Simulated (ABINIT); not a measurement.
**Ge: effective mass calculation (part 1 of 3)**

Ge (P6₃/mmc, 4 atoms in the cell), computed with Kohn-Sham DFT of a periodic cell, LDA, PseudoDojo NC SR LDA v0.4.1 standard, no spin polarisation (ABINIT 10.8.3).

The structure derives from a Materials Project entry.

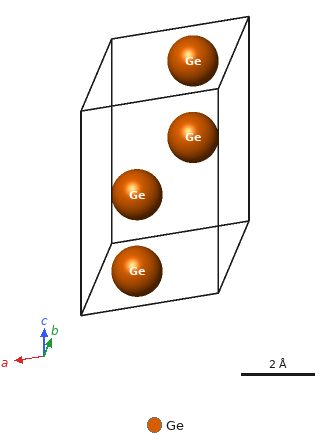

Figure 1. The structure as given in the input (spheres-only view of the cell of the calculation, seen at an oblique angle). An atom can appear more than once, as a periodic image.

**Input**
```
ndtset 3

pp_dirpath "./"
pseudos "Ge.upf"

acell 3*1.0
rprim
     7.5543424031     0.0000000000     0.0000000000
    -3.7771712017     6.5422524301     0.0000000000
     0.0000000000     0.0000000000    12.4710169184
ntypat 1
znucl 32
natom 4
typat 1 1 1 1
xred
            1/3            2/3   0.9370987500
            2/3            1/3   0.4370987500
            1/3            2/3   0.5629012500
            2/3            1/3   0.0629012500

ecut 35.0

ixc 7

occopt 1

nstep 80
diemac 6.0

iomode 3
prteig 0
prtebands 0

kptopt1 1
ngkpt1 6 6 3
nshiftk1 1
shiftk1 0.0 0.0 0.0
nband1 28
tolvrs1 1.0e-14
prtden1 1
prtwf1 0

kptopt2 0
nkpt2 1
kpt2
  0.0 0.0 0.0
istwfk2 1*1
nband2 34
getden2 1
kptopt3 0
nkpt3 1
kpt3
  0.0 0.0 0.0
istwfk3 1*1
nband3 34
getden3 1

iscf2 -2
nbdbuf2 2
tolwfr2 1.0e-20
nstep2 200

iscf3 -3
getwfk3 2
rfelfd3 2
rfdir3 1 1 1
nqpt3 1
qpt3 0.0 0.0 0.0
tolwfr3 1.0e-20
nbdbuf3 2
nstep3 200
efmas3 1
efmas_bands3 28 30
efmas_calc_dirs3 1
efmas_n_dirs3 5
efmas_dirs3
  1 0 0
  0 1 0
  0 0 1
  1 1 0
  1 1 1
efmas_ntheta3 40
prtwf3 0
prtden3 0
prtpot3 0
```

Launched with:
```bash
abinit run.abi > log 2>&1
```

**Output**
```
.Version 10.8.3 of ABINIT
 DATASET    1 : space group P6_3/m m c (#194); Bravais hP (primitive hexag.)
================================================================================
 Values of the parameters that define the memory need for DATASET  1.
     intxc =       0    ionmov =       0      iscf =       7    lmnmax =       6
     lnmax =       6     mgfft =      72  mpssoang =       3    mqgrid =    3322
     natom =       4  nloc_mem =       1    nspden =       1   nspinor =       1
    nsppol =       1      nsym =      24    n1xccc =    2501    ntypat =       1
    occopt =       1   xclevel =       1
       mpw =        6123          nfft =      145800          nkpt =          14
================================================================================
================================================================================

 DATASET    2 : space group P6_3/m m c (#194); Bravais hP (primitive hexag.)
================================================================================
 Values of the parameters that define the memory need for DATASET  2.
     intxc =       0    ionmov =       0      iscf =      -2    lmnmax =       6
     lnmax =       6     mgfft =      72  mpssoang =       3    mqgrid =    3322
     natom =       4  nloc_mem =       1    nspden =       1   nspinor =       1
    nsppol =       1      nsym =      24    n1xccc =    2501    ntypat =       1
    occopt =       1   xclevel =       1
       mpw =        6063          nfft =      145800          nkpt =           1
================================================================================
================================================================================

 DATASET    3 : space group P6_3/m m c (#194); Bravais hP (primitive hexag.)
================================================================================
 Values of the parameters that define the memory need for DATASET  3 (RF).
     intxc =       0      iscf =      -3    lmnmax =      18     lnmax =       6
     mgfft =      72  mpssoang =       3    mqgrid =    3322     natom =       4
  nloc_mem =       1    nspden =       1   nspinor =       1    nsppol =       1
      nsym =      24    n1xccc =    2501    ntypat =       1    occopt =       1
   xclevel =       1
      nfft =      145800          nkpt =           1
================================================================================
================================================================================

--------------------------------------------------------------------------------
------------- Echo of variables that govern the present computation ------------
--------------------------------------------------------------------------------
 -outvars: echo values of preprocessed input variables --------
            acell      1.0000000000E+00  1.0000000000E+00  1.0000000000E+00 Bohr
              amu      7.26100000E+01
           diemac      6.00000000E+00
             ecut      3.50000000E+01 Hartree
           getden1          0
           getden2          1
           getden3          1
           getwfk1          0
           getwfk2          0
           getwfk3          2
             iscf1          7
             iscf2         -2
             iscf3         -3
              ixc           7
           jdtset        1    2    3
           kptopt1          1
           kptopt2          0
           kptopt3          0
         kptrlatt        6    0    0      0    6    0      0    0    3
          kptrlen1     3.74130508E+01
          kptrlen2     3.00000000E+01
          kptrlen3     3.00000000E+01
            natom           4
            nband1         28
            nband2         34
            nband3         34
           nbdbuf1          0
           nbdbuf2          2
           nbdbuf3          2
           ndtset           3
            ngfft          45      45      72
             nkpt1         14
             nkpt2          1
             nkpt3          1
             nqpt1          0
             nqpt2          0
             nqpt3          1
            nstep1         80
            nstep2        200
            nstep3        200
             nsym          24
           ntypat           1
        optdriver1          0
        optdriver2          0
        optdriver3          1
           prtden1          1
           prtden2          1
           prtden3          0
        prtebands           0
           prteig           0
            prtwf1          0
            prtwf2          1
            prtwf3          0
           rfelfd1          0
           rfelfd2          0
           rfelfd3          2
            rprim      7.5543424031E+00  0.0000000000E+00  0.0000000000E+00
                      -3.7771712017E+00  6.5422524301E+00  0.0000000000E+00
                       0.0000000000E+00  0.0000000000E+00  1.2471016918E+01
           shiftk1     0.00000000E+00  0.00000000E+00  0.00000000E+00
           shiftk2     5.00000000E-01  5.00000000E-01  5.00000000E-01
           shiftk3     5.00000000E-01  5.00000000E-01  5.00000000E-01
          spgroup         194
           tolvrs1     1.00000000E-14
           tolvrs2     0.00000000E+00
           tolvrs3     0.00000000E+00
           tolwfr1     0.00000000E+00
           tolwfr2     1.00000000E-20
           tolwfr3     1.00000000E-20
            typat      1  1  1  1
           useylm1          0
           useylm2          0
           useylm3          1
           xangst     -5.2917721069E-11  2.3080072611E+00  6.1842688235E+00
                       1.9987929202E+00  1.1540036305E+00  2.8845798508E+00
                      -5.2917721069E-11  2.3080072611E+00  3.7147980948E+00
                       1.9987929202E+00  1.1540036305E+00  4.1510912200E-01
            xcart     -1.0000000003E-10  4.3615016201E+00  1.1686574365E+01
                       3.7771712015E+00  2.1807508100E+00  5.4510659063E+00
                      -1.0000000003E-10  4.3615016201E+00  7.0199510121E+00
                       3.7771712015E+00  2.1807508100E+00  7.8444255294E-01
             xred      3.3333333333E-01  6.6666666667E-01  9.3709875000E-01
                       6.6666666667E-01  3.3333333333E-01  4.3709875000E-01
                       3.3333333333E-01  6.6666666667E-01  5.6290125000E-01
                       6.6666666667E-01  3.3333333333E-01  6.2901250000E-02
            znucl       32.00000

================================================================================

 chkinp: Checking input parameters for consistency, jdtset=   1.

 chkinp: Checking input parameters for consistency, jdtset=   2.

 chkinp: Checking input parameters for consistency, jdtset=   3.

================================================================================
== DATASET  1 ==================================================================

--- !DatasetInfo
iteration_state: {dtset: 1, }
dimensions: {natom: 4, nkpt: 14, mband: 28, nsppol: 1, nspinor: 1, nspden: 1, mpw: 6123, }
cutoff_energies: {ecut:  35.0, pawecutdg:  -1.0, }
electrons: {nelect:   5.60000000E+01, charge:   0.00000000E+00, occopt:   1.00000000E+00, tsmear:   1.00000000E-02, }
meta: {optdriver: 0, ionmov: 0, optcell: 0, iscf: 7, paral_kgb: 0, }
...

 Exchange-correlation functional for the present dataset will be:
  LDA: Perdew-Wang 92 LSD fit to Ceperley-Alder data - ixc=7
  J.P.Perdew and Y.Wang, PRB 45, 13244 (1992)

 Real(R)+Recip(G) space primitive vectors, cartesian coordinates (Bohr,Bohr^-1):
 R(1)=  7.5543424  0.0000000  0.0000000  G(1)=  0.1323742  0.0764263  0.0000000
 R(2)= -3.7771712  6.5422524  0.0000000  G(2)=  0.0000000  0.1528526  0.0000000
 R(3)=  0.0000000  0.0000000 12.4710169  G(3)=  0.0000000  0.0000000  0.0801859
 Unit cell volume ucvol=  6.1634777E+02 bohr^3
 Angles (23,13,12)=  9.00000000E+01  9.00000000E+01  1.20000000E+02 degrees

 getcut: wavevector=  0.0000  0.0000  0.0000  ngfft=  45  45  72
         ecut(hartree)=     35.000   => boxcut(ratio)=   2.16786

--- Pseudopotential description ------------------------------------------------
- pspini: atom type   1  psp file is ./Ge.upf
  32.00000  14.00000  201201                  znucl, zion, pspdat
12 -1012 2 -1 1524                            pspcod,pspxc,lmax,lloc,mmax
     nproj     2     2     2

   6.78615238E+03                                ecore*ucvol(ha*bohr**3)
--------------------------------------------------------------------------------

================================================================================

--- !BeginCycle
iteration_state: {dtset: 1, }
solver: {iscf: 7, nstep: 80, nline: 4, wfoptalg: 0, }
tolerances: {tolvrs: 1.00E-14, }
...

     iter   Etot(hartree)      deltaE(h)  residm     vres2
 ETOT  1  -344.09764197900    -3.441E+02 7.747E-01 6.738E+03
 ETOT  2  -355.35829039977    -1.126E+01 1.477E-01 8.986E+03
 ETOT  3  -356.62977683713    -1.271E+00 7.447E-02 2.082E+03
 ETOT  4  -356.76655854355    -1.368E-01 9.232E-03 1.180E+03
 ETOT  5  -356.85125591183    -8.470E-02 2.163E-03 5.781E+02
 ETOT  6  -356.91662898716    -6.537E-02 7.024E-04 1.165E+02
 ETOT  7  -356.93128488944    -1.466E-02 2.090E-04 1.525E+01
 ETOT  8  -356.93354006501    -2.255E-03 1.283E-04 9.917E-03
 ETOT  9  -356.93354734257    -7.278E-06 2.767E-05 1.121E-02
 ETOT 10  -356.93355154043    -4.198E-06 3.708E-05 1.975E-05
 ETOT 11  -356.93355261160    -1.071E-06 1.394E-05 5.869E-07
 ETOT 12  -356.93355308270    -4.711E-07 7.518E-06 1.996E-07
 ETOT 13  -356.93355329864    -2.159E-07 4.292E-06 3.775E-08
 ETOT 14  -356.93355340080    -1.022E-07 1.543E-06 2.191E-08
 ETOT 15  -356.93355345042    -4.961E-08 1.333E-06 4.109E-09
 ETOT 16  -356.93355347501    -2.459E-08 3.186E-07 4.457E-09
 ETOT 17  -356.93355348743    -1.243E-08 4.166E-07 2.482E-10
 ETOT 18  -356.93355349380    -6.369E-09 6.605E-08 6.201E-10
 ETOT 19  -356.93355349709    -3.287E-09 1.306E-07 7.031E-11
 ETOT 20  -356.93355349883    -1.738E-09 2.059E-08 1.320E-10
 ETOT 21  -356.93355349975    -9.279E-10 4.104E-08 1.188E-11
 ETOT 22  -356.93355350024    -4.836E-10 6.467E-09 1.577E-10
 ETOT 23  -356.93355350051    -2.732E-10 1.290E-08 8.024E-11
 ETOT 24  -356.93355350066    -1.448E-10 2.032E-09 1.444E-10
 ETOT 25  -356.93355350073    -6.906E-11 4.060E-09 9.368E-11
 ETOT 26  -356.93355350078    -5.889E-11 6.388E-10 1.035E-10
 ETOT 27  -356.93355350081    -2.274E-11 1.278E-09 8.511E-11
 ETOT 28  -356.93355350082    -1.381E-11 2.009E-10 1.103E-10
 ETOT 29  -356.93355350083    -9.265E-12 4.026E-10 9.770E-11
 ETOT 30  -356.93355350083     1.876E-12 6.323E-11 9.444E-11
 ETOT 31  -356.93355350083    -5.286E-12 1.268E-10 7.601E-11
 ETOT 32  -356.93355350083     1.705E-12 1.991E-11 1.018E-10
 ETOT 33  -356.93355350084    -5.116E-12 3.995E-11 4.153E-11
 ETOT 34  -356.93355350083     4.320E-12 6.283E-12 1.439E-11
 ETOT 35  -356.93355350082     1.046E-11 1.259E-11 1.552E-11
 ETOT 36  -356.93355350082    -2.387E-12 1.998E-12 1.093E-10
 ETOT 37  -356.93355350083    -2.331E-12 3.991E-12 5.088E-12
 ETOT 38  -356.93355350084    -1.381E-11 6.236E-13 1.348E-12
 ETOT 39  -356.93355350084     4.434E-12 1.256E-12 2.879E-14
 ETOT 40  -356.93355350082     1.165E-11 1.977E-13 2.330E-15

 At SCF step   40       vres2   =  2.33E-15 < tolvrs=  1.00E-14 =>converged.

 Cartesian components of stress tensor (hartree/bohr^3)
  sigma(1 1)=  1.20490020E-04  sigma(3 2)=  0.00000000E+00
  sigma(2 2)=  1.20490020E-04  sigma(3 1)=  0.00000000E+00
  sigma(3 3)=  1.37682224E-04  sigma(2 1)=  4.12339344E-13

--- !ResultsGS
iteration_state: {dtset: 1, }
comment   : Summary of ground state results
lattice_vectors:
- [  7.5543424,   0.0000000,   0.0000000, ]
- [ -3.7771712,   6.5422524,   0.0000000, ]
- [  0.0000000,   0.0000000,  12.4710169, ]
lattice_lengths: [   7.55434,    7.55434,   12.47102, ]
lattice_angles: [ 90.000,  90.000, 120.000, ] # degrees, (23, 13, 12)
lattice_volume:   6.1634777E+02
convergence: {deltae:  1.165E-11, res2:  2.330E-15, residm:  1.977E-13, diffor: null, }
etotal    :  -3.56933554E+02
entropy   :   0.00000000E+00
fermie    :   1.34589057E-01
cartesian_stress_tensor: # hartree/bohr^3
- [  1.20490020E-04,   4.12339344E-13,   0.00000000E+00, ]
- [  4.12339344E-13,   1.20490020E-04,   0.00000000E+00, ]
- [  0.00000000E+00,   0.00000000E+00,   1.37682224E-04, ]
pressure_GPa:  -3.7135E+00
xred      :
- [  3.3333E-01,   6.6667E-01,   9.3710E-01, Ge]
- [  6.6667E-01,   3.3333E-01,   4.3710E-01, Ge]
- [  3.3333E-01,   6.6667E-01,   5.6290E-01, Ge]
- [  6.6667E-01,   3.3333E-01,   6.2901E-02, Ge]
cartesian_forces: # hartree/bohr
- [ -1.17624126E-27,  -1.83152078E-27,  -3.60942628E-04, ]
- [  8.19804515E-28,  -5.14472128E-28,  -3.60942628E-04, ]
- [ -7.48517166E-28,   3.51898935E-27,   3.60942628E-04, ]
- [  1.10495391E-27,  -1.17299645E-27,   3.60942628E-04, ]
force_length_stats: {min:   3.60942628E-04, max:   3.60942628E-04, mean:   3.60942628E-04, }
...

 Integrated electronic density in atomic spheres:
 ------------------------------------------------
 Atom  Sphere_radius  Integrated_density
    1        2.00000         11.57811005
    2        2.00000         11.57811005
    3        2.00000         11.57811005
    4        2.00000         11.57811005
================================================================================

 ----iterations are completed or convergence reached----

 Mean square residual over all n,k,spin=   51.060E-17; max=  19.769E-14
 reduced coordinates (array xred) for    4 atoms
       0.333333333333      0.666666666667      0.937098750000
       0.666666666667      0.333333333333      0.437098750000
       0.333333333333      0.666666666667      0.562901250000
       0.666666666667      0.333333333333      0.062901250000
 rms dE/dt=  2.5988E-03; max dE/dt=  4.5013E-03; dE/dt below (all hartree)
    1       0.000000000000      0.000000000000      0.004501321626
    2      -0.000000000000      0.000000000000      0.004501321626
    3       0.000000000000     -0.000000000000     -0.004501321626
    4      -0.000000000000      0.000000000000     -0.004501321626

 cartesian coordinates (angstrom) at end:
    1     -0.00000000005292     2.30800726109002     6.18426882352993
    2      1.99879292015690     1.15400363054501     2.88457985076696
    3     -0.00000000005292     2.30800726109002     3.71479809475899
    4      1.99879292015690     1.15400363054501     0.41510912199601

 cartesian forces (hartree/bohr) at end:
    1     -0.00000000000000    -0.00000000000000    -0.00036094262845
    2      0.00000000000000    -0.00000000000000    -0.00036094262845
    3     -0.00000000000000     0.00000000000000     0.00036094262845
    4      0.00000000000000    -0.00000000000000     0.00036094262845
 frms,max,avg= 2.0839032E-04 3.6094263E-04   0.000E+00  0.000E+00  0.000E+00 h/b

 cartesian forces (eV/Angstrom) at end:
    1     -0.00000000000000    -0.00000000000000    -0.01856041620776
    2      0.00000000000000    -0.00000000000000    -0.01856041620776
    3     -0.00000000000000     0.00000000000000     0.01856041620776
    4      0.00000000000000    -0.00000000000000     0.01856041620776
 frms,max,avg= 1.0715861E-02 1.8560416E-02   0.000E+00  0.000E+00  0.000E+00 e/A
 length scales=  1.000000000000  1.000000000000  1.000000000000 bohr
              =  0.529177210544  0.529177210544  0.529177210544 angstroms
 Fermi (or HOMO) energy (hartree) =   0.13459   Average Vxc (hartree)=  -0.38117
 Eigenvalues (hartree) for nkpt=  14  k points:
 kpt#   1, nband= 28, wtk=  0.00926, kpt=  0.0000  0.0000  0.0000 (reduced coord)
  -0.77926   -0.77926   -0.77786   -0.77786   -0.77786   -0.77737   -0.77691   -0.77691
  -0.77501   -0.77501   -0.77047   -0.77047   -0.76999   -0.76940   -0.76924   -0.76924
  -0.76860   -0.76860   -0.76751   -0.76751   -0.33066   -0.25609   -0.14076    0.08619
   0.08619    0.13210    0.13271    0.13459
 prteigrs : prtvol=0 or 1, do not print more k-points.

--- !EnergyTerms
iteration_state     : {dtset: 1, }
comment             : Components of total free energy in Hartree
kinetic             :  2.67560565659849E+02
hartree             :  1.11313806277074E+02
xc                  : -8.58468707803173E+01
Ewald energy        : -1.96672287101428E+02
psp_core            :  1.10102651029114E+01
local_psp           : -2.79287806857167E+02
non_local_psp       : -1.85011225801747E+02
total_energy        : -3.56933553500825E+02
total_energy_eV     : -9.71265678846147E+03
band_energy         : -3.20298885798028E+01
...

 Cartesian components of stress tensor (hartree/bohr^3)
  sigma(1 1)=  1.20490020E-04  sigma(3 2)=  0.00000000E+00
  sigma(2 2)=  1.20490020E-04  sigma(3 1)=  0.00000000E+00
  sigma(3 3)=  1.37682224E-04  sigma(2 1)=  4.12339344E-13

-Cartesian components of stress tensor (GPa)         [Pressure= -3.7135E+00 GPa]
- sigma(1 1)=  3.54493879E+00  sigma(3 2)=  0.00000000E+00
- sigma(2 2)=  3.54493877E+00  sigma(3 1)=  0.00000000E+00
- sigma(3 3)=  4.05075089E+00  sigma(2 1)=  1.21314423E-08
```
